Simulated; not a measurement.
C$_{4}$H$_{11}$AlO: single-point calculation

C$_{4}$H$_{11}$AlO (AlMe2(OEt)), computed with RKS PBE0-D4/def2-TZVP.

The geometry comes from this level: r2SCAN-D4/def2-SVP. Figures and captions count atoms from 1; the log counts them from 0 in places.

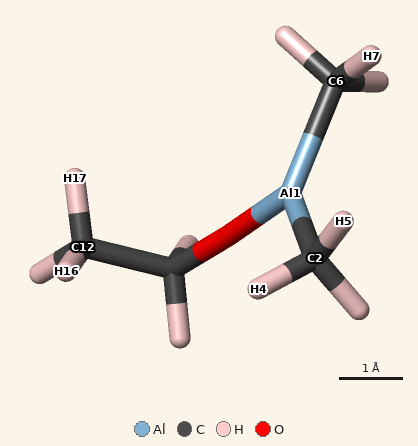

*The input geometry (stick view, seen at a tilt; atoms are numbered from 1 in the order of the input). Sticks mark near contacts.*

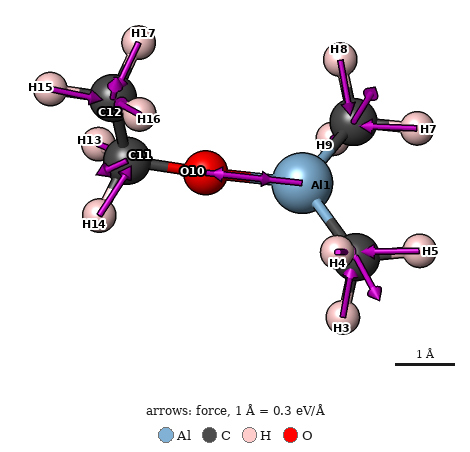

*Forces on the atoms as pink arrows (ball-and-stick view, seen at a tilt; atoms are numbered from 1 in the order of the input).*

The largest act on Al1 (0.49 eV/Å); O10 (0.37 eV/Å); C2, C6 (0.33 eV/Å); H13, H14 (0.32 eV/Å), among others. The geometry is not a stationary point of this energy.

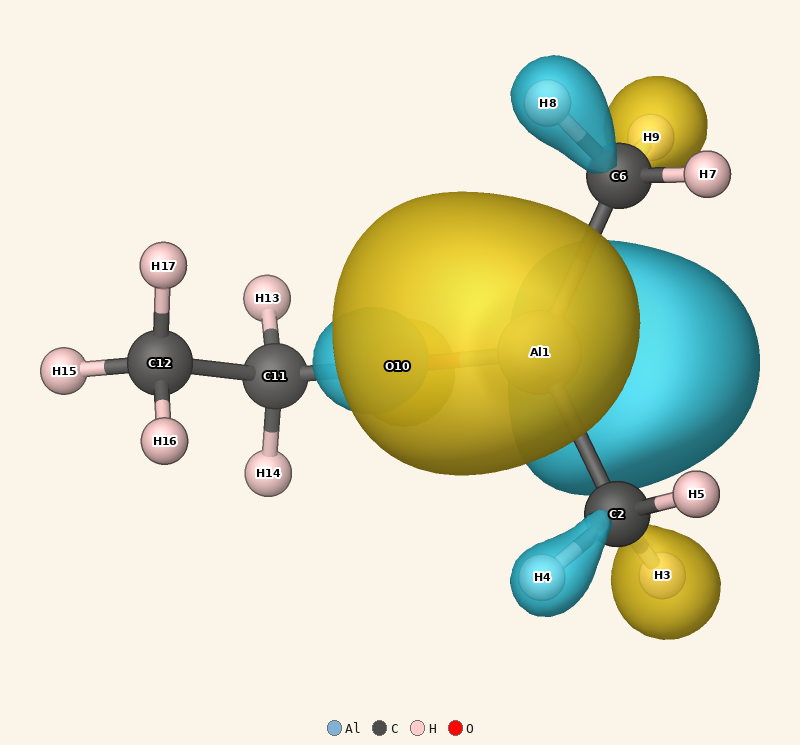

*The LUMO at ±0.1 Å⁻³ᐟ² (yellow and cyan are the two phases), seen at a tilt.*

Its weight (Hirshfeld) is mainly on Al1 (65 %). Its energy is 0.06 eV.

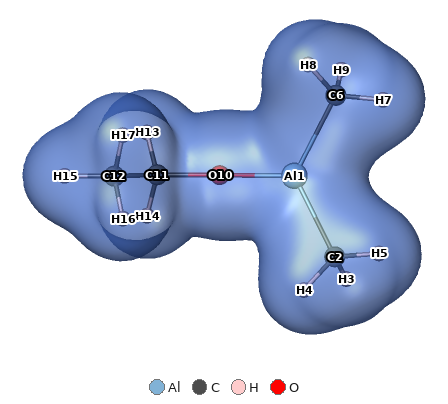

*Isosurface of the total electron density at 0.05 e/Å³ (blue), seen face on.*

At this value the surface is in one piece. On the grid the lowest density along these lines, outside the cores, is 1.8 e/Å³ (C–O, 1.39 Å), 1.7 e/Å³ (C–C, 1.52 Å), 0.71 e/Å³ (Al–O, 1.69 Å) and 0.62 e/Å³ (C–Al, 1.95 Å).

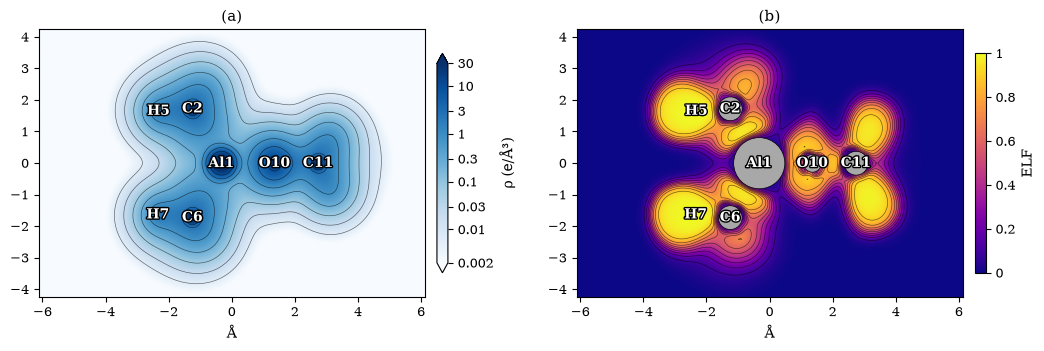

*(a) electron density; (b) electron localisation function on the plane of atoms C6, Al1 and O10. Grey discs, where drawn, cover atomic cores.*

The section cuts through Al, C, H and O sites. Al–O (1.69 Å): ρ is about 0.83 e/Å³ halfway; the ELF peaks at about 0.80 in the valence shell of O, 0.6 Å from its nucleus, and is about 0.35 at the midpoint.

The input and output of the run follow.

Input file:
```yaml
crystal:
  periodic: [false, false, false]
  atoms:
    - {symbol: Al, position_ang: [0.543831, 0.934420, 0.250714]}
    - {symbol: C, position_ang: [2.425271, 0.732021, 0.736783]}
    - {symbol: H, position_ang: [3.074620, 0.885174, -0.144341]}
    - {symbol: H, position_ang: [2.648272, -0.283777, 1.105777]}
    - {symbol: H, position_ang: [2.754332, 1.450693, 1.505571]}
    - {symbol: C, position_ang: [-0.540294, 2.493578, 0.709977]}
    - {symbol: H, position_ang: [-0.020094, 3.207040, 1.370178]}
    - {symbol: H, position_ang: [-1.479728, 2.199677, 1.210011]}
    - {symbol: H, position_ang: [-0.841287, 3.047553, -0.197201]}
    - {symbol: O, position_ang: [-0.180591, -0.294294, -0.649694]}
    - {symbol: C, position_ang: [-0.795428, -1.342581, -1.315424]}
    - {symbol: C, position_ang: [-1.368671, -2.363016, -0.345263]}
    - {symbol: H, position_ang: [-1.607431, -0.955401, -1.964361]}
    - {symbol: H, position_ang: [-0.068675, -1.842380, -1.987952]}
    - {symbol: H, position_ang: [-1.855144, -3.191147, -0.885426]}
    - {symbol: H, position_ang: [-0.571665, -2.784689, 0.288104]}
    - {symbol: H, position_ang: [-2.117307, -1.892870, 0.312547]}
basis:
  gaussian: {orbitals: def2-TZVP, initial_orbitals: start.molden}
hamiltonian: {xc: pbe0, dispersion: d4}
scf: {omitted_lower_state_checks: [starts]}
output: {forces: true, orbitals: {seedname: orbitals}}
```

Launch command:
```bash
dft run in.yaml --threads 4 --pin off --events-out ev --progress --plain --max-ram 4787MiB
```

Log:
```
Functional definition: PBE0
  name "PBE0"
  cite "Adamo & Barone, J. Chem. Phys. 110, 6158 (1999) doi:10.1063/1.478522"
  cite "Perdew, Burke & Ernzerhof, Phys. Rev. Lett. 77, 3865 (1996) doi:10.1103/PhysRevLett.77.3865"
  parent pbe
  parameter a = 0.25
  parameter kappa = 0.804
  parameter beta = 0.06672455060314922
  exchange = (1 - a)*pbe_x(kappa = kappa, mu = beta*pi^2/3) + a*exact_x
  correlation = pbe_c(beta = beta)
these checks for a lower state are left out or cut short: starts
1634 factors; their error is unknown
mean field evaluation 1: about -12961.6292 eV, gradient 1.4e2 eV
mean field evaluation 2: about -12965.1692 eV, gradient 3.7e0 eV
mean field evaluation 4: about -12965.2104 eV, gradient 4.9e-1 eV
mean field evaluation 8: about -12965.2108 eV, gradient 1.1e-5 eV
mean field -12965.21077466 eV, -476.4627078334 hartree, gradient 1.1e-5 eV, S^2 0.000000; 0 other end points of the search recorded, 0 dependent functions left out
the calculation of the forces begins
reference -12965.21081714 eV, -476.4627093944 hartree; 28, 28 occupied and 230, 230 virtual orbitals, 1634 factors
Total energy: -12965.46387573 eV, -476.4720091259 hartree
Atom 0 at     0.543831     0.934420     0.250714 Å, force    -0.211367    -0.359816    -0.260378 eV/Å
Atom 1 at     2.425271     0.732021     0.736783 Å, force     0.317489    -0.054836     0.053549 eV/Å
Atom 2 at     3.074620     0.885174    -0.144341 Å, force    -0.190283    -0.033060     0.222911 eV/Å
Atom 3 at     2.648272    -0.283777     1.105777 Å, force    -0.087386     0.274981    -0.098313 eV/Å
Atom 4 at     2.754332     1.450693     1.505571 Å, force    -0.119109    -0.189380    -0.208768 eV/Å
Atom 5 at    -0.540294     2.493578     0.709977 Å, force    -0.205584     0.248196     0.053558 eV/Å
Atom 6 at    -0.020094     3.207040     1.370178 Å, force    -0.119990    -0.216023    -0.181307 eV/Å
Atom 7 at    -1.479728     2.199677     1.210011 Å, force     0.264759     0.056828    -0.131390 eV/Å
Atom 8 at    -0.841287     3.047553    -0.197201 Å, force     0.095918    -0.162114     0.230447 eV/Å
Atom 9 at    -0.180591    -0.294294    -0.649694 Å, force     0.157465     0.269815     0.193739 eV/Å
Atom 10 at    -0.795428    -1.342581    -1.315424 Å, force    -0.030447    -0.049414    -0.185593 eV/Å
Atom 11 at    -1.368671    -2.363016    -0.345263 Å, force    -0.041772    -0.075384     0.130130 eV/Å
Atom 12 at    -1.607431    -0.955401    -1.964361 Å, force     0.233932    -0.083272     0.209109 eV/Å
Atom 13 at    -0.068675    -1.842380    -1.987952 Å, force    -0.184448     0.157364     0.215062 eV/Å
Atom 14 at    -1.855144    -3.191147    -0.885426 Å, force     0.132566     0.226175     0.120597 eV/Å
Atom 15 at    -0.571665    -2.784689     0.288104 Å, force    -0.211133     0.113505    -0.178443 eV/Å
Atom 16 at    -2.117307    -1.892870     0.312547 Å, force     0.199389    -0.123563    -0.184909 eV/Å
Dipole moment:    -0.026476    -0.046561    -0.009946 e Å
Checks for a lower state left out: starts
```

Results in brief:

| quantity | value |
| --- | --- |
| outcome | converged |
| total energy | −12965.4639 eV |
| mean-field energy | −12965.2108 eV |
| dispersion energy | −0.2531 eV |
| SCF solution under orbital rotations | stable |
| HOMO | −7.14 eV |
| LUMO | 0.06 eV |
| largest force (length of the vector) | 0.492 eV/Å |
| dipole moment | 0.26 D |
| hardware | 4 threads of Arm Neoverse V2, 23 GiB of memory available, shared host |
| wall time | 6 s (CPU time 22 s) |
| peak memory | 0.79 GiB |
